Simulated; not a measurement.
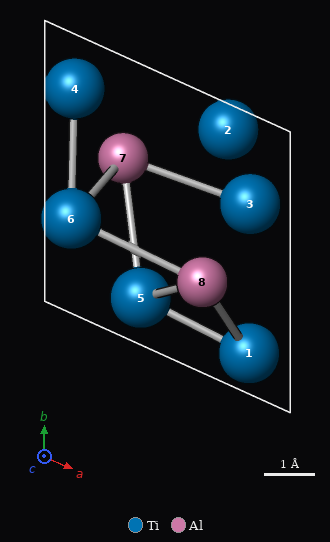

Figure 1. The structure as given in the input (ball-and-stick view of the cell of the calculation, along the c axis; atoms are numbered from 1 in the order of the input). An atom can appear more than once, as a periodic image.

# Ti3Al: single-point calculation

The run: single-point calculation of Ti3Al (P1, 8 atoms in the cell). Method and program: DFT PBE, scalar-relativistic, plane waves, PAW, no spin polarisation.

The structure derives from an entry of the Crystallography Open Database. It belongs to a series of runs on one base structure; here: all atoms moved at random (sigma 0.22 A a component), cell strained at random (sigma 0.03). Figures and captions count atoms from 1; the log counts them from 0 in places.

Input file:
```yaml
crystal:
  lattice:
    - [5.4578411923, 0.2094625779, 0.0300336149]
    - [-2.5475206826, 5.0884113194, 0.0207849614]
    - [0.0242871192, 0.0334304521, 4.7332749968]
  atoms:
    - { symbol: Ti, position: [0.8327410792, 0.1449039216, 0.2788467581] }
    - { symbol: Ti, position: [0.7481738347, 0.908260593, 0.7610812625] }
    - { symbol: Ti, position: [0.8372631522, 0.6782065903, 0.1954984683] }
    - { symbol: Ti, position: [0.121370116, 0.8057668494, 0.7833544003] }
    - { symbol: Ti, position: [0.3911122042, 0.167314503, 0.2857029898] }
    - { symbol: Ti, position: [0.1077169553, 0.3366304836, 0.7512981471] }
    - { symbol: Al, position: [0.3194569471, 0.6367133508, 0.2232044639] }
    - { symbol: Al, position: [0.6421657114, 0.3222037082, 0.7210135101] }
basis:
  ecutwfc: 420
kpoints:
  mp_grid: { grid: [12, 12, 8] }
hamiltonian:
  xc: pbe
scf:
  occupations: { method: gaussian, width: 0.15 }
output:
  forces: true
  stress: true
  eigenvalues: true
  write_density: true
  write_potential: true
  elf: true
  volumetric_format: npy
```

Run on 2 threads of Oxide Virtual Turin-like (Zen 5), 32 GiB of memory available, shared host.

Launched with:
```bash
dft run input.yaml --threads 2 --pin off --max-ram 5120MiB --backend cpu --events-out ev --progress --plain --runs-dir out
```

The program's output:
```
Engine: dft, x86_64-unknown-linux-gnu
Pseudopotentials: kind: paw
Pseudopotential: Ti, paw, valence charge 12, recommended cutoff 420 eV (normal), Ti.paw
Pseudopotential: Al, paw, valence charge 3, recommended cutoff 420 eV (normal), Al.paw
Functional definition: PBE
  parameter kappa = 0.804
  parameter beta = 0.06672455060314922
  exchange = pbe_x(kappa = kappa, mu = beta*pi^2/3)
  correlation = pbe_c(beta = beta)
Crystal: 8 atoms, lattice volume = 133.967 Å³
Basis set: ecut = 420 eV, 2619 PW (Γ), exchange–correlation on 80×80×64 points (8 copies of the dense FFT grid, shifted against one another)
Bands: 47, of which v1, the nominal top of the filled ones, is band 39 counted from 1 (38 counted from 0)
Symmetry: 1 space group operations
Space group: P1 (ITA 1), of the structure as read, at distance tolerance 5.1e-5 Å
k-points: 580 of 1152 (time reversal used)
Non-local potential: Ti, projectors of the file, l = 0: 3, l = 1: 2, l = 2: 3, l = 3: 1
Non-local potential: Al, projectors of the file, l = 0: 2, l = 1: 2, l = 2: 1
PAW form: soft (Blöchl's): semilocal exchange-correlation on the pseudo side does not see the compensation charge
PAW one-centre angular grid: Ti, 590 points (default); XC on 64 Gauss nodes
PAW one-centre angular grid: Al, 110 points (default); XC on 64 Gauss nodes
Initial density: superposition of atomic densities (neutral atoms: chi_scale 0, normalization atom), corrected by the library's trained network
Initial wavefunctions: pseudopotential atomic-orbital guess
Functional: x = pbe(κ = 0.804, μ = 0.2195149727645171), c = pbe(β = 0.06672455060314922)
SCF iter   1: F=—  HF=-16071.725152 eV  |F-HF|=—  |Δ(HF+E_count)|=         —  Δρ=8.13e-3  dr2=1.18e-1  ethr=1.77e-3  ⟨swp⟩=5.8  Hψ=109966  notcnv=0
preconditioner: auto → Kerker (q_TF=auto, 2.493 Å⁻¹)  [metal: Δε(μ)=0.000 eV  Ē_g=2.888 eV  σ=0.150 eV  W_gap=0.00  n_scr=32 (ndim 8)  ℏωp=17.6 eV  f_vac=0.000  D(μ)=11.15/eV (n_scr^D=136)]
SCF iter   2: F=—  HF=-16071.716434 eV  |F-HF|=—  |Δ(HF+E_count)|=   8.72e-3  Δρ=3.92e-3  dr2=2.22e-2  ethr=1.51e-4  ⟨swp⟩=1.0  Hψ=31917  notcnv=0
SCF iter   3: F=—  HF=-16071.713959 eV  |F-HF|=—  |Δ(HF+E_count)|=   2.47e-3  Δρ=1.00e-3  dr2=1.42e-3  ethr=2.84e-5  ⟨swp⟩=2.0  Hψ=32992  notcnv=0
SCF iter   4: F=—  HF=-16071.713818 eV  |F-HF|=—  |Δ(HF+E_count)|=   1.41e-4  Δρ=3.04e-4  dr2=1.30e-4  ethr=1.82e-6  ⟨swp⟩=2.0  Hψ=35121  notcnv=0
SCF iter   5: F=—  HF=-16071.713802 eV  |F-HF|=—  |Δ(HF+E_count)|=   1.53e-5  Δρ=6.97e-5  dr2=7.55e-6  ethr=1.67e-7  ⟨swp⟩=2.0  Hψ=35885  notcnv=0
SCF iter   6: F=—  HF=-16071.713858 eV  |F-HF|=—  |Δ(HF+E_count)|=   5.58e-5  Δρ=2.18e-5  dr2=6.35e-7  ethr=9.68e-9  ⟨swp⟩=2.0  Hψ=36233  notcnv=0
SCF iter   7: F=-16071.713858 eV  HF=-16071.713858 eV  |F-HF|=4.02e-8  |Δ(HF+E_count)|=   3.86e-8  Δρ=6.02e-6  dr2=7.14e-8  ethr=1.28e-10  ⟨swp⟩=12.2  Hψ=176859  notcnv=0
SCF 1 converged in 7 iterations: F = -16071.713858 eV  dr2 = 7.14e-8
  greatest PAW one-centre occupation: 0.999 electrons in one spin orbital (limit 2), on the Ti atom at site 0 (counted from 0), in its partial waves of l = 0
```

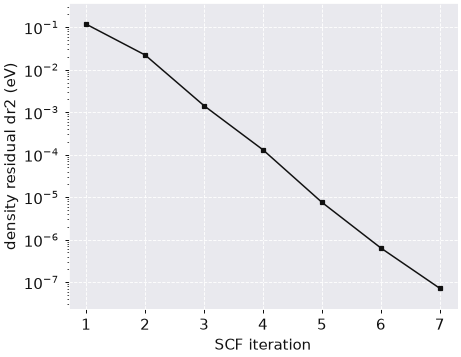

Figure 2. Convergence of the self-consistent field: density residual dr2 against the SCF iteration. The residual falls at every step.

```
SCF converged after 7 iterations
Free energy (F): -16071.713858 eV
Harris-Foulkes:  -16071.713858 eV  (|F-HF|=4.02e-8)
Internal energy: -16071.586578 eV  (E = F + TS)
E sigma→0 (E₀):  -16071.650218 eV
Entropy (-TS):   -0.127281 eV (-15.910 meV/atom)
Fermi energy:    12.016463 eV
--- Per-component energies (eV) ---
  E_band       = -971.617209
  E_kinetic    = 1697.520327
  E_local      = -6093.079206  (includes V_loc(G=0)·N_el)
  E_nonlocal   = 77.603231
  E_hartree    = 2591.577346
  E_xc         = -667.776017
  E_vxc        = -794.285515  (∫ρ·V_xc dr)
  E_paw        = -7226.760437  (= ΣΔE_a)
  E_vpaw       = -1042.528114  (= ΣTr[D̂ρ^β])
  E_aug_tail   = 0.000735  (compensation charges beyond the density's cutoff)
  E_ewald      = -6450.672557
  E_smearing   = -0.127281  (= −TS)
  E_closure    = 0.000000  (closes the sum)
  Σ components = -16071.713858   (vs F -16071.713858, Δ=0.00e0)
--- Forces (eV/Å), atoms counted from 1 ---
  atom   1  Ti     0.76639933     0.95148355    -1.17468011
  atom   2  Ti    -3.40387347    -2.36882290    -0.61690037
  atom   3  Ti     0.66185509    -1.96037571     2.36515310
  atom   4  Ti     2.39125683     1.36738805    -2.00524565
  atom   5  Ti    -2.89382156    -1.42164031    -1.67735374
  atom   6  Ti     3.10116833     1.53297964     0.48201063
  atom   7  Al     0.39097915     0.47143074     0.82606524
  atom   8  Al    -1.01383645     1.42764895     1.80098048
  max |Σ_I F_I| component: 1.27e-4 eV/Å
--- Stress (GPa, compression-positive) ---
       13.430251      -1.151799       2.957192
       -1.151799       3.670844       0.319419
        2.957192       0.319420       6.636539
  P = ⅓ Tr σ = 7.9125 GPa (79.125 kbar)
--- Band table (eV; the first three rows and the last of 580) ---
  k-point 0: bands = ["-44.5755", "-44.3999", "-44.3041", "-44.1673", "-44.1381", "-43.9437", "-21.2404", "-21.1332", "-21.0581", "-20.9419", "-20.8857", "-20.8817", "-20.8257", "-20.6989", "-20.6815", "-20.6023", "-20.4938", "-20.3698", "-20.3044", "-20.1819", "-20.1222", "-20.0519", "-19.9861", "-19.9046", "4.5471", "7.2642", "9.4979", "9.6830", "9.7373", "10.0334", "10.1864", "10.5045", "10.6371", "10.9219", "11.0449", "11.2368", "11.2565", "11.5023", "11.7501", "12.1318", "12.2127", "12.4169", "12.9095", "13.0804", "13.4616", "13.8028", "13.8502"]
  k-point 1: bands = ["-44.5751", "-44.3979", "-44.3041", "-44.1683", "-44.1382", "-43.9451", "-21.2388", "-21.1368", "-21.0578", "-20.9467", "-20.9009", "-20.8752", "-20.8102", "-20.7071", "-20.6879", "-20.5822", "-20.4857", "-20.3691", "-20.3013", "-20.1818", "-20.1252", "-20.0598", "-19.9930", "-19.9048", "4.6569", "7.1909", "9.5028", "9.6450", "9.7726", "10.0546", "10.1875", "10.2791", "10.5452", "10.9520", "11.1134", "11.2060", "11.3712", "11.5588", "11.7123", "12.1707", "12.3533", "12.3947", "12.8609", "13.1353", "13.5204", "13.7048", "13.8140"]
  k-point 2: bands = ["-44.5742", "-44.3927", "-44.3043", "-44.1708", "-44.1385", "-43.9486", "-21.2347", "-21.1447", "-21.0638", "-20.9469", "-20.9165", "-20.8763", "-20.7907", "-20.7253", "-20.6758", "-20.5538", "-20.4641", "-20.3693", "-20.2925", "-20.1817", "-20.1325", "-20.0885", "-20.0024", "-19.9057", "4.9743", "6.9730", "9.2523", "9.4118", "9.8788", "10.0659", "10.1968", "10.3560", "10.5130", "10.9146", "11.2264", "11.3215", "11.4940", "11.6152", "11.6758", "12.1585", "12.3711", "12.4847", "12.7324", "13.3403", "13.5292", "13.5688", "13.6710"]
  k-point 579: bands = ["-44.5682", "-44.3491", "-44.3332", "-44.1848", "-44.1460", "-43.9492", "-21.1845", "-21.0229", "-20.9945", "-20.9358", "-20.9230", "-20.8038", "-20.7738", "-20.7336", "-20.6911", "-20.5806", "-20.4814", "-20.4478", "-20.3438", "-20.2774", "-20.1518", "-20.1238", "-20.0050", "-19.9212", "6.8457", "6.9719", "8.3132", "8.4457", "9.5836", "9.8192", "10.0236", "10.2755", "10.5650", "10.7011", "11.4694", "11.5167", "11.7753", "11.8568", "11.9426", "12.1123", "12.4198", "12.4767", "12.5956", "12.8265", "12.8909", "13.2997", "13.5851"]
```

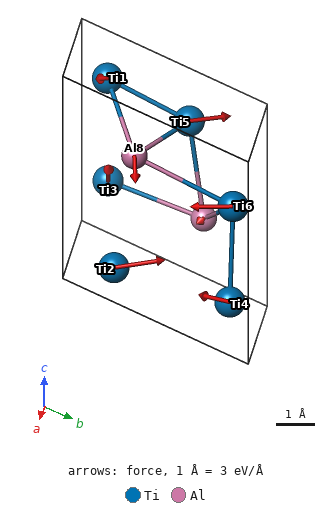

Figure 3. Forces on the atoms as red arrows (ball-and-stick view of the cell of the calculation, set on other vectors, seen at an oblique angle; atoms are numbered from 1 in the order of the input). The largest act on Ti2 (4.19 eV/Å); Ti5 (3.63 eV/Å); Ti6 (3.49 eV/Å); Ti4 (3.41 eV/Å), among others. The geometry is not a stationary point of this energy.

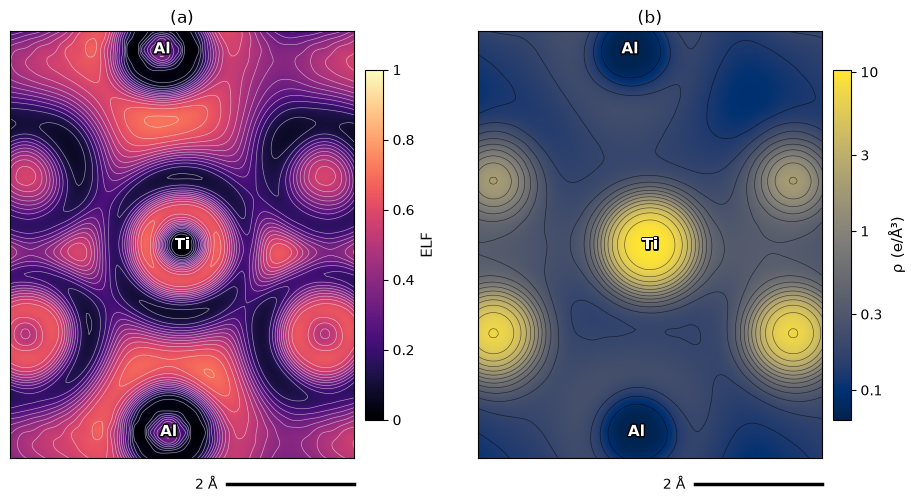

Figure 4. (a) electron localisation function; (b) valence charge density (pseudo) on the (011̄) plane of the conventional cell. Atoms in the plane: Ti and Al. Away from the nuclei the density in this plane falls to 0.1 e/Å³ at its lowest. The strong features right at Ti lie inside the PAW spheres (semicore, d or f shells) and say nothing about bonding. In a PAW calculation such maps are meaningful between the atoms, not at the nuclei.

Results in brief:

```csv
quantity,value
outcome,converged
space group (tolerance 0.01 Å),P1 (1)
electrons treated,78
free energy,−16071.7139 eV
Fermi energy,12.016 eV
gap on the k-point mesh,none (metallic)
pressure,7.91 GPa
largest force (length of the vector),4.193 eV/Å
wall time,1.9 min (CPU time 3.8 min)
peak memory,2.4 GiB
```
